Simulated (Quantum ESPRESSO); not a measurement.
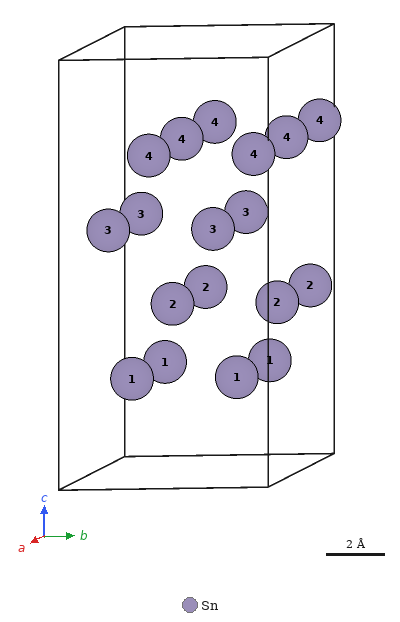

Figure 1. The structure as given in the input (spheres-only view of the 2 × 2 repeat of the cell, with the vacuum cut short, seen slightly off an axis; atoms are numbered from 1 in the order of the input). An atom can appear more than once, as a periodic image.

## Geometry relaxation, with input and output: Sn (part 1 of 2)

System: Sn (slab, 4 atoms in the cell).
Method: Kohn-Sham DFT of a periodic cell, PBE with D3, SPMS 1.0 PBE, no spin polarisation (Quantum ESPRESSO 7.5).

The structure derives from an entry of the Crystallography Open Database.

## Input file
```
&CONTROL
  calculation = 'relax'
  prefix = 'pwscf'
  outdir = './tmp'
  pseudo_dir = './pseudo'
  tprnfor = .true.
  disk_io = 'low'
  nstep = 40
  forc_conv_thr = 0.001
  etot_conv_thr = 0.0001
  max_seconds = 2720
/
&SYSTEM
  ibrav = 0
  nat = 4
  ntyp = 2
  ecutwfc = 65
  nbnd = 38
  occupations = 'smearing'
  smearing = 'fd'
  degauss = 0.00999582
  vdw_corr = 'grimme-d3'
  dftd3_version = 3
  assume_isolated = 'esm'
  esm_bc = 'bc1'
/
&ELECTRONS
  conv_thr = 8d-08
  electron_maxstep = 150
  mixing_beta = 0.3
  mixing_mode = 'local-TF'
/
&IONS
  upscale = 10
  ion_dynamics = 'bfgs'
/
ATOMIC_SPECIES
Sn   118.7100 50_Sn_14_2.5_3.0_pbe_n_v1.0.upf
Sn9  118.7100 50_Sn_14_2.5_3.0_pbe_n_v1.0.upf
CELL_PARAMETERS angstrom
   3.1815000000    0.0000000000    0.0000000000
  -1.5907500000    3.3213702722    0.0000000000
   0.0000000000    0.0000000000   23.3785965263
ATOMIC_POSITIONS crystal
Sn9    0.2293872503    0.4587745005   -0.1791937449  0 0 0
Sn9    0.4587745005    0.9175490010   -0.0597312483  0 0 0
Sn     0.6881617508    0.3763235016    0.0597312483
Sn     0.9175490010    0.8350980021    0.1791937449
K_POINTS automatic
4 4 1 0 0 0
```

Run on 2 threads of Arm Neoverse V1, 24 GiB of memory available, shared host.

Run as:
```bash
OMP_NUM_THREADS=1 mpirun -n 2 pw.x -in pw.in > pw.out
```

## What the program printed
```
This program is part of the open-source Quantum ESPRESSO suite
     for quantum simulation of materials; please cite
         "P. Giannozzi et al., J. Phys.:Condens. Matter 21 395502 (2009);
         "P. Giannozzi et al., J. Phys.:Condens. Matter 29 465901 (2017);
         "P. Giannozzi et al., J. Chem. Phys. 152 154105 (2020);
          URL
     in publications or presentations arising from this work. More details at

     Message from routine setup:
     using ibrav=0 with symmetry is DISCOURAGED, use correct ibrav instead

     Subspace diagonalization in iterative solution of the eigenvalue problem:
     a serial algorithm will be used

     --------------------
     sticks:   dense  smooth     PW     G-vecs:    dense   smooth      PW
     Min         389     389    114                59027    59027    9120
     Max         390     390    115                59046    59046    9125
     Sum         779     779    229               118073   118073   18245

     Using Slab Decomposition

     bravais-lattice index     =            0
     lattice parameter (alat)  =       6.0122  a.u.
     unit-cell volume          =    1667.1100 (a.u.)^3
     number of atoms/cell      =            4
     number of atomic types    =            2
     number of electrons       =        56.00
     number of Kohn-Sham states=           38
     kinetic-energy cutoff     =      65.0000  Ry
     charge density cutoff     =     260.0000  Ry
     scf convergence threshold =      8.0E-08
     mixing beta               =       0.3000
     number of iterations used =            8  local-TF  mixing
     energy convergence thresh.=      1.0E-04
     force convergence thresh. =      1.0E-03
     Exchange-correlation= PBE
                           (   1   4   3   4   0   0   0)
     nstep                     =           40

     Effective Screening Medium Method
     =================================
     Boundary Conditions: Vacuum-Slab-Vacuum
     total charge in unit cell        =   0.0000
     grid points for fit at edges     =        4

     celldm(1)=   6.012164  celldm(2)=   0.000000  celldm(3)=   0.000000
     celldm(4)=   0.000000  celldm(5)=   0.000000  celldm(6)=   0.000000

     crystal axes: (cart. coord. in units of alat)
               a(1) = (   1.000000   0.000000   0.000000 )
               a(2) = (  -0.500000   1.043964   0.000000 )
               a(3) = (   0.000000   0.000000   7.348294 )

     reciprocal axes: (cart. coord. in units 2 pi/alat)
               b(1) = (  1.000000  0.478944 -0.000000 )
               b(2) = (  0.000000  0.957888  0.000000 )
               b(3) = (  0.000000 -0.000000  0.136086 )

     PseudoPot. # 1 for Sn read from file:
     50_Sn_14_2.5_3.0_pbe_n_v1.0.upf
     Pseudo is Norm-conserving + core correction, Zval = 14.0
     Generated using ONCVPSP code by D. R. Hamann
     Using radial grid of 1640 points,  6 beta functions with:
                l(1) =   0
                l(2) =   0
                l(3) =   1
                l(4) =   1
                l(5) =   2
                l(6) =   2

     PseudoPot. # 2 for Sn read from file:
     50_Sn_14_2.5_3.0_pbe_n_v1.0.upf
     Pseudo is Norm-conserving + core correction, Zval = 14.0
     Generated using ONCVPSP code by D. R. Hamann
     Using radial grid of 1640 points,  6 beta functions with:
                l(1) =   0
                l(2) =   0
                l(3) =   1
                l(4) =   1
                l(5) =   2
                l(6) =   2

     atomic species   valence    mass     pseudopotential
     Sn               14.00   118.71000     Sn( 1.00)
     Sn9              14.00   118.71000     Sn( 1.00)

      2 Sym. Ops. (no inversion) found

   Cartesian axes

     site n.     atom                  positions (alat units)
         1        Sn9    tau(   1) = (   0.0000000   0.4789439  -1.3167683  )
         2        Sn9    tau(   2) = (   0.0000000   0.9578878  -0.4389228  )
         3        Sn     tau(   3) = (   0.5000000   0.3928680   0.4389228  )
         4        Sn     tau(   4) = (   0.5000000   0.8718119   1.3167683  )

     --------------------------------------------
     DFT-D3 Dispersion Correction (3-body terms):
     --------------------------------------------
       Reference C6 values for interpolation:

         atom   Coordination number   C6
         Sn         0.000          1255.14
         Sn         0.951          1084.09
         Sn         1.950          1010.83
         Sn         2.926           818.29
         Sn         3.912           672.20
         Sn9        0.000          1255.14
         Sn9        0.951          1084.09
         Sn9        1.950          1010.83
         Sn9        2.926           818.29
         Sn9        3.912           672.20

       Values used:

         atom   Coordination number  R0_AB[au]  C6      C8
         Sn9        3.374            3.957    755.95  94880.27
         Sn9        4.521            3.957    672.23  84371.93
         Sn         4.521            3.957    672.23  84371.93
         Sn         3.374            3.957    755.95  94880.27

         Molecular C6 ( Ry / a.u.^6 ) =     11411.77

     number of k points=     7  Fermi-Dirac smearing, width (Ry)=  0.0100
                       cart. coord. in units 2pi/alat
        k(    1) = (   0.0000000   0.0000000   0.0000000), wk =   0.1250000
        k(    2) = (   0.0000000   0.2394719   0.0000000), wk =   0.2500000
        k(    3) = (   0.0000000  -0.4789439   0.0000000), wk =   0.1250000
        k(    4) = (   0.2500000   0.1197360   0.0000000), wk =   0.5000000
        k(    5) = (   0.2500000   0.3592079   0.0000000), wk =   0.5000000
        k(    6) = (  -0.5000000  -0.2394719   0.0000000), wk =   0.2500000
        k(    7) = (  -0.5000000   0.0000000   0.0000000), wk =   0.2500000

     Dense  grid:   118073 G-vectors     FFT dimensions: (  32,  36, 240)

     Initial potential from superposition of free atoms

     starting charge      55.9938, renormalised to      56.0000

     negative rho (up, down):  3.392E-06 0.000E+00
     Starting wfcs are   36 randomized atomic wfcs +    2 random wfcs

     Self-consistent Calculation

     iteration #  1     ecut=    65.00 Ry     beta= 0.30
     Davidson diagonalization with overlap
     ethr =  1.00E-02,  avg # of iterations =  9.1

     Threshold (ethr) on eigenvalues was too large:
     Diagonalizing with lowered threshold

     Davidson diagonalization with overlap
     c_bands:  3 eigenvalues not converged
     c_bands:  3 eigenvalues not converged
     c_bands:  3 eigenvalues not converged
     c_bands:  3 eigenvalues not converged
     c_bands:  2 eigenvalues not converged
     c_bands:  3 eigenvalues not converged
     c_bands:  3 eigenvalues not converged
     ethr =  3.23E-05,  avg # of iterations = 20.0

     total energy              =    -564.54106617 Ry
     estimated scf accuracy    <       0.04233841 Ry

     iteration #  2     ecut=    65.00 Ry     beta= 0.30
     Davidson diagonalization with overlap
     c_bands:  2 eigenvalues not converged
     c_bands:  2 eigenvalues not converged
     c_bands:  2 eigenvalues not converged
     ethr =  7.56E-05,  avg # of iterations = 11.7

     total energy              =    -564.53399714 Ry
     estimated scf accuracy    <       0.02822547 Ry

     iteration #  3     ecut=    65.00 Ry     beta= 0.30
     Davidson diagonalization with overlap
     c_bands:  4 eigenvalues not converged
     c_bands:  2 eigenvalues not converged
     ethr =  5.04E-05,  avg # of iterations =  6.7

     total energy              =    -564.53632878 Ry
     estimated scf accuracy    <       0.00133322 Ry

     iteration #  4     ecut=    65.00 Ry     beta= 0.30
     Davidson diagonalization with overlap
     c_bands:  4 eigenvalues not converged
     c_bands:  2 eigenvalues not converged
     c_bands:  2 eigenvalues not converged
     c_bands:  2 eigenvalues not converged
     c_bands:  2 eigenvalues not converged
     c_bands:  3 eigenvalues not converged
     c_bands:  3 eigenvalues not converged
     ethr =  2.38E-06,  avg # of iterations = 22.9

     total energy              =    -564.53757236 Ry
     estimated scf accuracy    <       0.00056610 Ry

     iteration #  5     ecut=    65.00 Ry     beta= 0.30
     Davidson diagonalization with overlap
     c_bands:  1 eigenvalues not converged
     c_bands:  1 eigenvalues not converged
     c_bands:  1 eigenvalues not converged
     c_bands:  1 eigenvalues not converged
     ethr =  1.01E-06,  avg # of iterations = 14.3

     total energy              =    -564.53770237 Ry
     estimated scf accuracy    <       0.00053322 Ry

     iteration #  6     ecut=    65.00 Ry     beta= 0.30
     Davidson diagonalization with overlap
     c_bands:  1 eigenvalues not converged
     ethr =  9.52E-07,  avg # of iterations =  3.7

     total energy              =    -564.53781877 Ry
     estimated scf accuracy    <       0.00038462 Ry

     iteration #  7     ecut=    65.00 Ry     beta= 0.30
     Davidson diagonalization with overlap
     c_bands:  2 eigenvalues not converged
     c_bands:  1 eigenvalues not converged
     ethr =  6.87E-07,  avg # of iterations =  6.7

     total energy              =    -564.53775104 Ry
     estimated scf accuracy    <       0.00020412 Ry

     iteration #  8     ecut=    65.00 Ry     beta= 0.30
     Davidson diagonalization with overlap
     c_bands:  1 eigenvalues not converged
     c_bands:  2 eigenvalues not converged
     c_bands:  1 eigenvalues not converged
     ethr =  3.64E-07,  avg # of iterations = 14.4

     total energy              =    -564.53769656 Ry
     estimated scf accuracy    <       0.00007029 Ry

     iteration #  9     ecut=    65.00 Ry     beta= 0.30
     Davidson diagonalization with overlap
     c_bands:  1 eigenvalues not converged
     ethr =  1.26E-07,  avg # of iterations =  8.9

     negative rho (up, down):  4.033E-07 0.000E+00

     total energy              =    -564.53717796 Ry
     estimated scf accuracy    <       0.00003293 Ry

     iteration # 10     ecut=    65.00 Ry     beta= 0.30
     Davidson diagonalization with overlap
     ethr =  5.88E-08,  avg # of iterations =  9.6

     total energy              =    -564.53711745 Ry
     estimated scf accuracy    <       0.00003708 Ry

[... 197 further cycles ...]
     iteration #  1     ecut=    65.00 Ry     beta= 0.30
     Davidson diagonalization with overlap
     ethr =  1.00E-06,  avg # of iterations = 13.3

     Threshold (ethr) on eigenvalues was too large:
     Diagonalizing with lowered threshold

     Davidson diagonalization with overlap
     ethr =  3.96E-08,  avg # of iterations = 11.7

     total energy              =    -564.54501469 Ry
     estimated scf accuracy    <       0.00002079 Ry

     iteration #  2     ecut=    65.00 Ry     beta= 0.30
     Davidson diagonalization with overlap
     ethr =  3.71E-08,  avg # of iterations =  1.0

     total energy              =    -564.54501283 Ry
     estimated scf accuracy    <       0.00001159 Ry

     iteration #  3     ecut=    65.00 Ry     beta= 0.30
     Davidson diagonalization with overlap
     ethr =  2.07E-08,  avg # of iterations =  1.6

     total energy              =    -564.54501402 Ry
     estimated scf accuracy    <       0.00000061 Ry

     iteration #  4     ecut=    65.00 Ry     beta= 0.30
     Davidson diagonalization with overlap
     ethr =  1.09E-09,  avg # of iterations = 12.7

     total energy              =    -564.54501557 Ry
     estimated scf accuracy    <       0.00000062 Ry

     iteration #  5     ecut=    65.00 Ry     beta= 0.30
     Davidson diagonalization with overlap
     ethr =  1.09E-09,  avg # of iterations =  1.0

     total energy              =    -564.54501533 Ry
     estimated scf accuracy    <       0.00000050 Ry

     iteration #  6     ecut=    65.00 Ry     beta= 0.30
     Davidson diagonalization with overlap
     ethr =  8.94E-10,  avg # of iterations =  1.1

     total energy              =    -564.54501535 Ry
     estimated scf accuracy    <       0.00000021 Ry

     iteration #  7     ecut=    65.00 Ry     beta= 0.30
     Davidson diagonalization with overlap
     ethr =  3.74E-10,  avg # of iterations =  1.3

     total energy              =    -564.54501506 Ry
     estimated scf accuracy    <       0.00000018 Ry

     iteration #  8     ecut=    65.00 Ry     beta= 0.30
     Davidson diagonalization with overlap
     ethr =  3.17E-10,  avg # of iterations =  2.9

     negative rho (up, down):  8.949E-08 0.000E+00

     total energy              =    -564.54501458 Ry
     estimated scf accuracy    <       0.00000005 Ry

     iteration #  9     ecut=    65.00 Ry     beta= 0.30
     Davidson diagonalization with overlap
     ethr =  9.68E-11,  avg # of iterations =  6.7

     total energy              =    -564.54501480 Ry
     estimated scf accuracy    <       0.00000018 Ry

     iteration # 10     ecut=    65.00 Ry     beta= 0.30
     Davidson diagonalization with overlap
     ethr =  9.68E-11,  avg # of iterations =  5.0

     End of self-consistent calculation

          k = 0.0000 0.0000 0.0000 ( 14691 PWs)   bands (ev):

   -25.8625 -25.8411 -25.8357 -25.8331 -25.7641 -25.7466 -25.7310 -25.7278
   -25.7176 -25.7063 -25.7063 -25.6959 -25.6930 -25.6827 -25.6650 -25.6468
   -25.6420 -25.6274 -25.6032 -25.5973 -14.6197 -14.0077 -12.4389 -11.3833
    -7.4112  -5.5900  -2.8141  -1.0769  -0.9369  -0.5394  -0.2756   0.6064
     0.9130   1.0983   1.3407   2.6895   2.8521   3.1238

          k = 0.0000 0.2395 0.0000 ( 14786 PWs)   bands (ev):

   -25.8713 -25.8550 -25.8430 -25.8183 -25.7682 -25.7498 -25.7325 -25.6993
   -25.6949 -25.6913 -25.6823 -25.6787 -25.6735 -25.6714 -25.6677 -25.6528
   -25.6397 -25.6330 -25.6125 -25.5896 -13.7674 -13.1760 -11.6961 -10.7622
    -6.6503  -5.8004  -5.2545  -4.7291  -3.4149  -2.7475  -1.7719  -0.3756
     0.5009   0.7177   1.1427   1.7054   1.8681   2.5629

          k = 0.0000-0.4789 0.0000 ( 14812 PWs)   bands (ev):

   -25.8803 -25.8662 -25.8464 -25.8104 -25.7722 -25.7470 -25.7365 -25.7186
   -25.6904 -25.6811 -25.6696 -25.6628 -25.6556 -25.6520 -25.6478 -25.6344
   -25.6309 -25.6205 -25.6144 -25.5864 -11.7492 -11.3191 -11.0326 -10.9123
    -7.8576  -7.6811  -6.8912  -6.6715  -3.9527  -3.6687  -1.9983  -1.9516
     0.2787   0.8781   1.4412   1.7202   2.3055   3.1326

          k = 0.2500 0.1197 0.0000 ( 14718 PWs)   bands (ev):

   -25.7761 -25.7677 -25.7618 -25.7532 -25.7485 -25.7413 -25.7387 -25.7239
   -25.7152 -25.7118 -25.7091 -25.7055 -25.6920 -25.6806 -25.6778 -25.6713
   -25.6575 -25.6358 -25.6232 -25.5977 -13.4396 -12.8468 -11.3156 -10.3020
    -6.2689  -4.5360  -3.6393  -3.0854  -2.2835  -1.8755  -1.6334  -1.1951
    -1.0832  -0.4976   0.1165   0.4656   0.8598   1.5936

          k = 0.2500 0.3592 0.0000 ( 14758 PWs)   bands (ev):
```

Timing: the PBE+D3 relaxation behind this (4 atoms in its input) took 18 min on 2 MPI ranks of Arm Neoverse V1. The machine was shared with other jobs, which can slow a run.
